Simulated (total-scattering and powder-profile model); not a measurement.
# ScB₂: how vibrations blur the distances

ScB₂, hexagonal, space group P6/mmm (No. 191), a = 3.150 Å and c = 3.520 Å. G(r) was computed for neutrons from the same positions with three strengths of thermal motion, and cut at Q = 25 Å⁻¹.

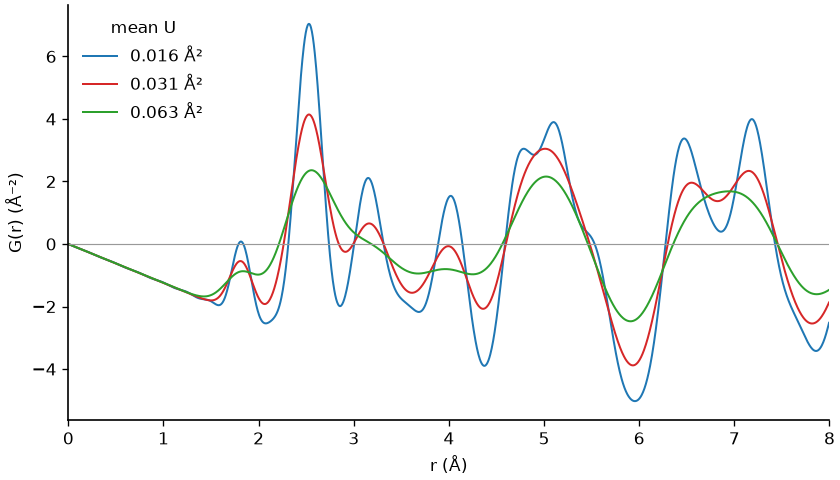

The highest peak shown, at 2.53 Å, sinks from 7.0 to 2.4 Å⁻² as the mean square displacement of the atoms (along one direction) goes from 0.016 to 0.063 Å². A pair's distance spreads by the displacements of both atoms, so its peak has the variance Uᵢ + Uⱼ; the number of pairs, and with it the area, stays. The model lets near neighbours move partly together, which keeps the first peaks sharper than the far ones.
